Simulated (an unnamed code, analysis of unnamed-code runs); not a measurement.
## V_O (site 2) in Li2Si2O5 (Ccc2), charge +1

How does the lattice of Li2Si2O5 (Ccc2) respond to V_O (site 2) at charge +1, and which states lie at the filling edge? The model is a cell of 144 host atoms with 1 O taken out.

Method: plane-wave PAW DFT, PBEsol; relaxation and single points of a defect supercell at fixed charge in a uniform background, in the unnamed code.

### Step 1. Starting point

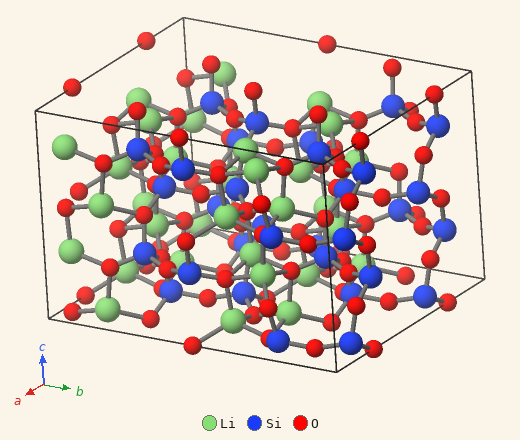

The cell as given, slightly off an axis (lithium green, silicon blue, oxygen red). Bonds to atoms that aren't drawn are left out. Some periodic images of atoms are drawn too.

The cell holds 143 atoms: 32 Li, 32 Si and 79 O. Its edges and angles: a = 11.652 Å, b = 14.671 Å, c = 9.579 Å, α = 90.0°, β = 90.0°, γ = 90.0°. It derives from Li2Si2O5 (space group Ccc2). Nearest the centre at fractional (0.453, 0.363, 0.465): Si16 at 1.66 Å, Si118 at 1.66 Å, Li39 at 2.04 Å, O102 at 2.64 Å, O138 at 2.64 Å, O132 at 2.65 Å, O24 at 2.67 Å, O22 at 2.67 Å. The cell carries charge +1.

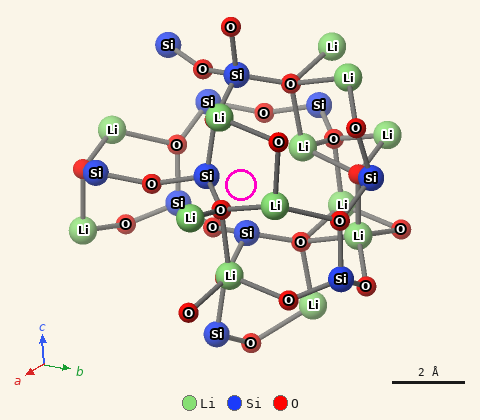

The atoms within 5 Å of the centre. A ring marks the centre wherever it is empty.

Screening for the image-charge correction: ε∞ = (2.52, 2.54, 2.57), ε0 = (5.05, 4.97, 5.61), from a response run on this crystal (DFPT, PBEsol) at that run's own cell.

The cell's shortest repeat is 9.6 Å.

The run is spin-polarised, with the moment locked to 1 μB.

### Step 2. Geometry, PBEsol

Each atom starts 0.08 Å or so off its site in a random direction. Forces are taken at the zone centre alone. The cell holds 1 electron fewer than the neutral one, with a uniform background that keeps it neutral on the whole. The electron count is odd, so at least one spin is unpaired; this run locks the moment at 1 μB.

The input, qp1_M1.relax_smeared/input.yaml:

```yaml
crystal:
  lattice:
    - [-5.82605845, 0.0, 0.0]
    - [0.0, 14.67097031, 0.0]
    - [0.0, 0.0, -4.78970753]
  atoms:
    - { symbol: Li, position: [0.1520884, 0.05748751, 0.5963174] }
    - { symbol: Li, position: [0.6520884, 0.55748751, 0.5963174] }
    - { symbol: Li, position: [0.1520884, 0.94251249, 0.0963174] }
    - { symbol: Li, position: [0.6520884, 0.44251249, 0.0963174] }
    - { symbol: Li, position: [0.3479116, 0.55748751, 0.0963174] }
    - { symbol: Li, position: [0.8479116, 0.05748751, 0.0963174] }
    - { symbol: Li, position: [0.3479116, 0.44251249, 0.5963174] }
    - { symbol: Li, position: [0.8479116, 0.94251249, 0.5963174] }
    - { symbol: Si, position: [0.34408784, 0.14774883, 0.09358496] }
    - { symbol: Si, position: [0.84408784, 0.64774883, 0.09358496] }
    - { symbol: Si, position: [0.15591216, 0.35225117, 0.09358496] }
    - { symbol: Si, position: [0.65591216, 0.85225117, 0.09358496] }
    - { symbol: Si, position: [0.15591216, 0.64774883, 0.59358496] }
    - { symbol: Si, position: [0.65591216, 0.14774883, 0.59358496] }
    - { symbol: Si, position: [0.34408784, 0.85225117, 0.59358496] }
    - { symbol: Si, position: [0.84408784, 0.35225117, 0.59358496] }
    - { symbol: O, position: [0.33174718, 0.57100984, 0.49888785] }
    - { symbol: O, position: [0.83174718, 0.07100984, 0.49888785] }
    - { symbol: O, position: [0.33174718, 0.42899016, 0.99888785] }
    - { symbol: O, position: [0.83174718, 0.92899016, 0.99888785] }
    - { symbol: O, position: [0.25, 0.75, 0.53445223] }
    - { symbol: O, position: [0.75, 0.25, 0.53445223] }
    - { symbol: O, position: [0.16825282, 0.92899016, 0.49888785] }
    - { symbol: O, position: [0.66825282, 0.42899016, 0.49888785] }
    - { symbol: O, position: [0.25, 0.25, 0.03445223] }
    - { symbol: O, position: [0.75, 0.75, 0.03445223] }
    - { symbol: O, position: [0.40512966, 0.8628393, 0.93031634] }
    - { symbol: O, position: [0.90512966, 0.3628393, 0.93031634] }
    - { symbol: O, position: [0.40512966, 0.1371607, 0.43031634] }
    - { symbol: O, position: [0.90512966, 0.6371607, 0.43031634] }
    - { symbol: O, position: [0.09487034, 0.3628393, 0.43031634] }
    - { symbol: O, position: [0.59487034, 0.8628393, 0.43031634] }
    - { symbol: O, position: [0.09487034, 0.6371607, 0.93031634] }
    - { symbol: O, position: [0.59487034, 0.1371607, 0.93031634] }
    - { symbol: O, position: [0.16825282, 0.07100984, 0.99888785] }
    - { symbol: O, position: [0.66825282, 0.57100984, 0.99888785] }
  supercell: [2, 1, 2]
  defects: [{ vacancy: 27 }]
total_charge: 1
basis:
  ecutwfc: 420
  xc_grid: 2
hamiltonian:
  xc: pbesol
kpoints:
  mp_grid: { grid: [1, 1, 1] }
magnetization:
  spin_polarized: true
  initial_magnetization: 1
  spin_locking: { lock_magnetization: hard }
scf:
  occupations: { method: fermi_dirac, width: 0.01 }
  max_iter: 60
output:
  forces: true
  charged_corrections: { epsilon: [2.52, 2.54, 2.57], static_epsilon: [5.05, 4.97, 5.61] }
relax:
  f_tol: 0.01
  max_steps: 80
  random_displacement: { amplitude: 0.08, seed: 7 }
checkpoint:
  write: "../qp1_M1.relax_smeared.run"
  compress: false
  write_wavefunctions: true
  write_every: 100000
```

Run with:

```sh
$ dft run input.yaml --threads 4 --pin off --max-ram 15073MiB --backend cpu --events-out ev --progress --plain --runs-dir out
```

Numbers of over 12 decimals in the logs are rounded to 6 here.

The program printed:

```text
[... repeated set-up lines and file paths are left out, and long positions are rounded to six places ...]
Engine: dft, aarch64-unknown-linux-gnu
Pseudopotentials: kind: paw
Pseudopotential: Li, paw, valence charge 3, recommended cutoff 420 eV (normal), Li.paw
Pseudopotential: Si, paw, valence charge 4, recommended cutoff 420 eV (normal), Si.paw
Pseudopotential: O, paw, valence charge 6, recommended cutoff 420 eV (normal), O.paw
Functional definition: PBEsol
  exchange = pbesol_x
  correlation = pbesol_c
Crystal: 143 atoms, lattice volume = 1637.581 Å³
Basis set: ecut = 420 eV, 31987 PW (Γ), exchange–correlation on 160×200×144 points (8 copies of the dense FFT grid, shifted against one another)
Bands: 492, of which v1, the nominal top of the filled ones, is band 349 counted from 1 (348 counted from 0)
Symmetry: 1 space group operations
k-points: 1
Non-local potential: Li, projectors of the file, l = 0: 3, l = 1: 2, l = 2: 1
Non-local potential: Si, projectors of the file, l = 0: 2, l = 1: 2, l = 2: 2
Non-local potential: O, projectors of the file, l = 0: 2, l = 1: 2, l = 2: 1
PAW form: soft (Blöchl's): semilocal exchange-correlation on the pseudo side does not see the compensation charge
PAW frozen core: Si, regenerated for the run's functional, and the local potential with it (the file was generated under x = pbe(κ = 0.804, μ = 0.219515), c = pbe(β = 0.066725))
PAW frozen core: O, regenerated for the run's functional, and the local potential with it (the file was generated under x = pbe(κ = 0.804, μ = 0.219515), c = pbe(β = 0.066725))
PAW one-centre angular grid: Li, 110 points (default); XC on 64 Gauss nodes
PAW one-centre angular grid: Si, 110 points (default); XC on 64 Gauss nodes
PAW one-centre angular grid: O, 110 points (default); XC on 64 Gauss nodes
Initial density: superposition of atomic densities (chi_scale 0.1, normalization cell, long waves kept (reshape's long-wave potential 0.46 eV rms))
Starting moments: Σ|m| = 1 μB on 143 of 143 sites
Initial wavefunctions: pseudopotential atomic-orbital guess
Functional: x = pbesol(κ = 0.804, μ = 0.123457), c = pbesol(β = 0.046)
SCF iter   1: F=—  HF=-70945.231229 eV  |F-HF|=—  |Δ(HF+E_count)|=         —  Δρ=5.58e-2 (↑5.51e-2 ↓5.58e-2)  dr2=2.67e2  dr2_m=1.18e-1  M=1.000 μB ∫|m|=1.041 μB  β_m=0.30  ethr=3.10e-3  ⟨swp⟩=6.0  Hψ=4354  notcnv=0  defer=110
preconditioner: auto → Resta (q_TF=auto, 2.366 Å⁻¹)  ε∞=2.8  [insulator: Δε(μ)=1.469 eV  Ē_g=17.042 eV  σ=0.010 eV  W_gap=1.00  n_scr=368 (ndim 8)  ℏωp=23.1 eV  f_vac=0.005  D(μ)=0.00/eV (n_scr^D=0)  ε∞_Penn≈2.8]
spin=Collinear: Resta preconditioning applied to the charge; magnetization (m = ρ↑ − ρ↓) channel mixes plain (no charge-response kernel on spin).
SCF iter   2: F=—  HF=-70884.453299 eV  |F-HF|=—  |Δ(HF+E_count)|=    6.08e1  Δρ=2.69e-2 (↑2.65e-2 ↓2.69e-2)  dr2=7.95e1  dr2_m=6.17e-2  M=1.000 μB ∫|m|=1.033 μB  β_m=0.43  ethr=3.10e-3  ⟨swp⟩=3.0  Hψ=1783  notcnv=0  defer=278
SCF iter   3: F=—  HF=-70862.151759 eV  |F-HF|=—  |Δ(HF+E_count)|=    2.23e1  Δρ=1.21e-2 (↑1.19e-2 ↓1.21e-2)  dr2=9.95e0  dr2_m=8.98e-3  M=1.000 μB ∫|m|=1.034 μB  β_m=0.63  ethr=3.10e-3  ⟨swp⟩=3.0  Hψ=1626  notcnv=0  defer=277
SCF iter   4: F=—  HF=-70859.552328 eV  |F-HF|=—  |Δ(HF+E_count)|=    2.60e0  Δρ=3.28e-3 (↑2.76e-3 ↓3.28e-3)  dr2=8.41e-1  dr2_m=6.99e-3  M=1.000 μB ∫|m|=1.062 μB  β_m=0.67  ethr=1.43e-3  ⟨swp⟩=4.0  Hψ=1747  notcnv=0  defer=276
SCF iter   5: F=—  HF=-70859.653307 eV  |F-HF|=—  |Δ(HF+E_count)|=   1.01e-1  Δρ=9.25e-3 (↑1.67e-3 ↓9.25e-3)  dr2=4.29e0  dr2_m=2.71e-1  M=1.000 μB ∫|m|=1.141 μB  β_m=0.67  ethr=1.21e-4  ⟨swp⟩=4.0  Hψ=1346  notcnv=0  defer=276
SCF iter   6: F=—  HF=-70859.645501 eV  |F-HF|=—  |Δ(HF+E_count)|=   7.81e-3  Δρ=3.01e-3 (↑1.58e-3 ↓3.01e-3)  dr2=4.67e-1  dr2_m=1.95e-2  M=1.000 μB ∫|m|=1.084 μB  β_m=0.54  ethr=1.21e-4  ⟨swp⟩=3.0  Hψ=1663  notcnv=0  defer=276
SCF iter   7: F=—  HF=-70859.612521 eV  |F-HF|=—  |Δ(HF+E_count)|=   3.30e-2  Δρ=2.15e-3 (↑4.45e-4 ↓2.15e-3)  dr2=2.44e-1  dr2_m=1.64e-2  M=1.000 μB ∫|m|=1.083 μB  β_m=0.69  ethr=6.70e-5  ⟨swp⟩=3.0  Hψ=1285  notcnv=0  defer=276
SCF iter   8: F=—  HF=-70859.607291 eV  |F-HF|=—  |Δ(HF+E_count)|=   5.23e-3  Δρ=1.80e-3 (↑2.69e-4 ↓1.80e-3)  dr2=1.54e-1  dr2_m=1.03e-2  M=1.000 μB ∫|m|=1.077 μB  β_m=0.63  ethr=3.50e-5  ⟨swp⟩=3.0  Hψ=726  notcnv=0  defer=276
SCF iter   9: F=—  HF=-70859.594723 eV  |F-HF|=—  |Δ(HF+E_count)|=   1.26e-2  Δρ=1.35e-3 (↑1.50e-4 ↓1.35e-3)  dr2=8.99e-2  dr2_m=6.78e-3  M=1.000 μB ∫|m|=1.071 μB  β_m=0.60  ethr=2.21e-5  ⟨swp⟩=3.0  Hψ=744  notcnv=0  defer=276
SCF iter  10: F=—  HF=-70859.587516 eV  |F-HF|=—  |Δ(HF+E_count)|=   7.21e-3  Δρ=8.48e-4 (↑8.23e-5 ↓8.48e-4)  dr2=2.39e-2  dr2_m=2.81e-3  M=1.000 μB ∫|m|=1.061 μB  β_m=0.80  ethr=1.29e-5  ⟨swp⟩=3.0  Hψ=742  notcnv=0  defer=276
SCF iter  11: F=—  HF=-70859.584731 eV  |F-HF|=—  |Δ(HF+E_count)|=   2.78e-3  Δρ=4.55e-4 (↑1.78e-4 ↓4.55e-4)  dr2=7.93e-3  dr2_m=7.28e-4  M=1.000 μB ∫|m|=1.059 μB  β_m=0.73  ethr=3.43e-6  ⟨swp⟩=2.0  Hψ=1214  notcnv=0  defer=276
SCF iter  12: F=—  HF=-70859.588169 eV  |F-HF|=—  |Δ(HF+E_count)|=   3.44e-3  Δρ=2.30e-3 (↑1.39e-4 ↓2.30e-3)  dr2=2.57e-1  dr2_m=1.86e-2  M=1.000 μB ∫|m|=1.060 μB  β_m=0.46  ethr=1.14e-6  ⟨swp⟩=2.0  Hψ=1632  notcnv=0  defer=276  recentre
SCF iter  13: F=—  HF=-70859.584429 eV  |F-HF|=—  |Δ(HF+E_count)|=   3.74e-3  Δρ=3.53e-4 (↑7.06e-5 ↓3.53e-4)  dr2=5.92e-3  dr2_m=4.10e-4  M=1.000 μB ∫|m|=1.059 μB  β_m=0.48  ethr=1.14e-6  ⟨swp⟩=3.0  Hψ=1208  notcnv=0  defer=276
SCF iter  14: F=—  HF=-70859.584085 eV  |F-HF|=—  |Δ(HF+E_count)|=   3.45e-4  Δρ=2.26e-4 (↑2.41e-5 ↓2.26e-4)  dr2=1.82e-3  dr2_m=1.81e-4  M=1.000 μB ∫|m|=1.058 μB  β_m=0.40  ethr=8.49e-7  ⟨swp⟩=2.0  Hψ=718  notcnv=0  defer=276
SCF iter  15: F=—  HF=-70859.583664 eV  |F-HF|=—  |Δ(HF+E_count)|=   4.21e-4  Δρ=2.44e-4 (↑1.86e-5 ↓2.44e-4)  dr2=3.18e-3  dr2_m=2.26e-4  M=1.000 μB ∫|m|=1.058 μB  β_m=0.52  ethr=2.61e-7  ⟨swp⟩=1.5  Hψ=716  notcnv=0  defer=276
SCF iter  16: F=—  HF=-70859.583540 eV  |F-HF|=—  |Δ(HF+E_count)|=   1.24e-4  Δρ=1.21e-4 (↑8.94e-6 ↓1.21e-4)  dr2=5.11e-4  dr2_m=5.51e-5  M=1.000 μB ∫|m|=1.057 μB  β_m=0.52  ethr=2.61e-7  ⟨swp⟩=1.5  Hψ=720  notcnv=0  defer=276
SCF iter  17: F=—  HF=-70859.583527 eV  |F-HF|=—  |Δ(HF+E_count)|=   1.25e-5  Δρ=9.21e-5 (↑9.34e-6 ↓9.21e-5)  dr2=3.98e-4  dr2_m=3.11e-5  M=1.000 μB ∫|m|=1.057 μB  β_m=0.42  ethr=7.33e-8  ⟨swp⟩=2.0  Hψ=1203  notcnv=0  defer=276
[...]
relax step   1: F+E_penalty+E_count = -70859.58349940 eV  Δ(F+E_penalty+E_count) = +0.000e0 eV  max|allowed force component| = 7.636e0 eV/Å  Δτ_max = 0.0000 Å  (20 SCF iters, dr2 threshold 2.50e-6 eV, accepted)
[... the SCF cycles and remarks between the steps are left out from here to the last step ...]
relax step   2: F+E_penalty+E_count = -70866.85217641 eV  Δ(F+E_penalty+E_count) = -7.269e0 eV  max|allowed force component| = 4.451e0 eV/Å  Δτ_max = 0.1086 Å  (7 SCF iters, dr2 threshold 1.00e-4 eV, accepted)
relax step   3: F+E_penalty+E_count = -70871.38071482 eV  Δ(F+E_penalty+E_count) = -4.529e0 eV  max|allowed force component| = 6.279e-1 eV/Å  Δτ_max = 0.2000 Å  (7 SCF iters, dr2 threshold 1.00e-4 eV, accepted)
relax step   4: F+E_penalty+E_count = -70871.55256053 eV  Δ(F+E_penalty+E_count) = -1.718e-1 eV  max|allowed force component| = 4.360e-1 eV/Å  Δτ_max = 0.2000 Å  (7 SCF iters, dr2 threshold 2.46e-5 eV, accepted)
relax step   5: F+E_penalty+E_count = -70871.44223499 eV  Δ(F+E_penalty+E_count) = +1.103e-1 eV  max|allowed force component| = 5.039e-1 eV/Å  Δτ_max = 0.2000 Å  (7 SCF iters, dr2 threshold 1.19e-5 eV, rejected (line search))
relax step   6: F+E_penalty+E_count = -70871.63812550 eV  Δ(F+E_penalty+E_count) = -8.556e-2 eV  max|allowed force component| = 1.550e-1 eV/Å  Δτ_max = 0.1000 Å  (9 SCF iters, accepted)
relax step   7: F+E_penalty+E_count = -70871.65121830 eV  Δ(F+E_penalty+E_count) = -1.309e-2 eV  max|allowed force component| = 1.068e-1 eV/Å  Δτ_max = 0.0263 Å  (6 SCF iters, dr2 threshold 3.03e-6 eV, accepted)
relax step   8: F+E_penalty+E_count = -70871.65398561 eV  Δ(F+E_penalty+E_count) = -2.767e-3 eV  max|allowed force component| = 6.320e-2 eV/Å  Δτ_max = 0.0130 Å  (6 SCF iters, dr2 threshold 1.44e-6 eV, accepted)
relax step   9: F+E_penalty+E_count = -70871.65578076 eV  Δ(F+E_penalty+E_count) = -1.795e-3 eV  max|allowed force component| = 8.301e-3 eV/Å  Δτ_max = 0.0072 Å  (5 SCF iters, dr2 threshold 1.40e-6 eV, accepted)
iter 1 solved again at ethr=1.81e-10 eV; its pass at ethr=3.10e-3 eV (dr2=1.26e-6 eV) is discarded
SCF iter   1: F=—  HF=-70871.655782 eV  |F-HF|=—  |Δ(HF+E_count)|=         —  Δρ=5.12e-6 (↑5.02e-6 ↓5.12e-6)  dr2=1.26e-6  dr2_m=2.60e-9  M=1.000 μB ∫|m|=1.045 μB  β_m=0.30  ethr=1.81e-10  ⟨swp⟩=1.0  Hψ=2730  notcnv=0  defer=279
SCF iter   2: F=—  HF=-70871.655781 eV  |F-HF|=—  |Δ(HF+E_count)|=   1.95e-7  Δρ=1.99e-6 (↑1.99e-6 ↓1.94e-6)  dr2=2.05e-7  dr2_m=9.10e-10  M=1.000 μB ∫|m|=1.045 μB  β_m=0.37  ethr=1.81e-10  ⟨swp⟩=2.0  Hψ=1232  notcnv=0  defer=279
SCF iter   3: F=-70871.655781 eV  HF=-70871.655781 eV  |F-HF|=5.04e-8  |Δ(HF+E_count)|=   4.16e-8  Δρ=9.00e-7 (↑8.96e-7 ↓9.00e-7)  dr2=5.88e-8  dr2_m=4.03e-10  M=1.000 μB ∫|m|=1.045 μB  ethr=1.43e-11  ⟨swp⟩=3.0  Hψ=2244  notcnv=0
SCF 10 converged in 3 iterations: F = -70871.655781 eV  dr2 = 5.88e-8
relax step  10: F+E_penalty+E_count = -70871.65578147 eV  Δ(F+E_penalty+E_count) = -7.140e-7 eV  max|allowed force component| = 8.296e-3 eV/Å  Δτ_max = 0.0000 Å  (3 SCF iters, accepted)
NSCF: frozen V_eff on 1 k-points
the band table was solved once a step of the walk had ended and its energy, with any forces and stress, was formed, with the checks that follow a solve (4132 applications of the Hamiltonian). They found nothing against the state; [...]
SCF converged after 3 iterations
Magnetization: 1.0000 μB (349.0000 up, 348.0000 down)
Absolute magnetization: 1.0487 μB (∫|ρ↑−ρ↓|, with the PAW one-centre terms)
Spin contamination: 0.0018 ħ² per cell (⟨S²⟩ above its minimum at these occupations)
Per-site moments (μB) at R_I (Å): [(3.702871136726976e-5, 0.797084), (-8.5136637561713e-5, 0.790737), (-9.00211223447328e-7, 0.797842), [... 140 left out ...]
Free energy (F): -70871.655781 eV
Harris-Foulkes:  -70871.655781 eV  (|F-HF|=5.04e-8)
Internal energy: -70871.655781 eV  (E = F + TS)
E sigma→0 (E₀):  -70871.655781 eV
Fermi energy:    3.428131 (↑ 5.277941, ↓ 3.304883) eV
--- Per-component energies (eV) ---
  E_band       = -4986.374536
  E_kinetic    = 16181.193639
  E_local      = -41488.298952  (includes V_loc(G=0)·N_el)
  E_nonlocal   = 3543.212095
  E_hartree    = 14771.124889
  E_xc         = -7912.983217
  E_vxc        = -9414.400116  (∫ρ·V_xc dr)
  E_paw        = -28694.632112  (= ΣΔE_a)
  E_vpaw       = -3350.531829  (= ΣTr[D̂ρ^β])
  E_aug_tail   = 0.201646  (compensation charges beyond the density's cutoff)
  E_ewald      = -27275.271455
  E_core_change = 3.797686  (= ΣΔE_core)
  E_smearing   = -0.000000  (= −TS)
  E_closure    = -0.000000  (closes the sum)
  E_deformation_potential = 12.898813  (in the stress; not in F)
  Σ components = -70871.655781   (vs F -70871.655781, Δ=0.00e0)
--- Forces (eV/Å), atoms counted from 1 ---
  atom   1  Li     0.00058951    -0.00118874    -0.00000283
  atom   2  Li    -0.00054942     0.00131732     0.00120296
  [... 13 atoms left out ...]
  atom  16  Si    -0.00553526     0.00096231    -0.00487792
  [... 5 atoms left out ...]
  atom  22  O      0.00616933    -0.00439542     0.00587504
  [... 1 atom left out ...]
  atom  24  O      0.00428112    -0.00034054    -0.00336149
  [... 14 atoms left out ...]
  atom  39  Li     0.00053785     0.00464233     0.00415024
  [... 11 atoms left out ...]
  atom  51  Si    -0.00157279     0.00325402    -0.00204645
  [... 38 atoms left out ...]
  atom  90  O      0.00129317    -0.00215996    -0.00292289
  [... 11 atoms left out ...]
  atom 102  O     -0.00291878    -0.00032988    -0.00052941
  [... 15 atoms left out ...]
  atom 118  Si     0.00346974    -0.00068198     0.00750799
  [... 13 atoms left out ...]
  atom 132  O     -0.00829586    -0.00147629     0.00052498
  [... 5 atoms left out ...]
  atom 138  O     -0.00321957    -0.00334181    -0.00489743
  [... 5 atoms left out ...]
  max |Σ_I F_I| component: 3.74e-5 eV/Å
--- Charged-cell corrections in eV (Makov–Payne, q = +1.000 e, ε = [5.050, 4.970, 5.610]) ---
  F (periodic)     = -70871.655781  (uncorrected; the corrections below are reported, never added to it)
  E_corr1          = +0.311903  (monopole, q²α_M/2ε̄L, of the cell on which ε is isotropic)
  F Makov-Payne    = -70871.343879  (F + E_corr1; no measured alignment; for a localised charge, not one spread in a band: unchecked)
  no potential alignment in this run, which stands beside a crystal: run the host's input off dft write-host-input, and read the two finished runs by dft place-levels (neither reads a slab, a wire or a sheet, whose cell leaves a vacuum)
--- Band table (eV) ---
  k-point 0 ↑: bands = ["-39.2110", "-39.0346", "-38.9548", "-38.8872", [... 484 left out ...] "14.6085", "14.6583", "14.7322", "14.7937"]
  k-point 0 ↓: bands = ["-39.2092", "-39.0327", "-38.9520", "-38.8869", [... 484 left out ...] "14.6155", "14.6733", "14.7468", "14.8005"]
--- Relaxed structure (10 steps of the walk, 9 accepted, 0 SCFs on fresh bases) ---
  F+E_penalty+E_count = -70871.65578147 eV   max|allowed force component| = 8.296e-3 eV/Å
  atoms:
    - { symbol: Li, position: [0.075002, 0.057849, 0.297336] }
    - { symbol: Li, position: [0.326060, 0.562322, 0.302784] }
    [... 13 atoms left out ...]
    - { symbol: Si, position: [0.433173, 0.349335, 0.297730] }
    [... 5 atoms left out ...]
    - { symbol: O, position: [0.385017, 0.247856, 0.287053] }
    [... 1 atom left out ...]
    - { symbol: O, position: [0.344174, 0.429073, 0.275318] }
    [... 14 atoms left out ...]
    - { symbol: Li, position: [0.313157, 0.450308, 0.552074] }
    [... 11 atoms left out ...]
    - { symbol: Si, position: [0.417422, 0.351398, 0.793819] }
    [... 38 atoms left out ...]
    - { symbol: O, position: [0.660234, 0.430643, 0.488889] }
    [... 11 atoms left out ...]
    - { symbol: O, position: [0.552717, 0.361367, 0.210213] }
    [... 15 atoms left out ...]
    - { symbol: Si, position: [0.583480, 0.349586, 0.542377] }
    [... 13 atoms left out ...]
    - { symbol: O, position: [0.621881, 0.247300, 0.511345] }
    [... 5 atoms left out ...]
    - { symbol: O, position: [0.539546, 0.364074, 0.702552] }
    [... 5 atoms left out ...]
```

It took 12 min on 4 threads of Arm Neoverse N1, shared host; peak memory 4.4 GiB.

(Continued in part 2 of 2.)

[Logs are printed without paths, hosts, clocks, repeated set-up lines and the standing remarks that a program may print on its own settings, such as how far it seeks lower states.]

[Hosts, paths, dates, database ids (printed as entryN), source tags and the programs' standing remarks are cut or masked in the printed files.]

[A defect's name tells the site on which it was built; relaxed atoms can leave that site.]

[For some hosts the program warned that the k-mesh of the response run may be too coarse for force constants and the static dielectric constant; such warnings are not shown here.]
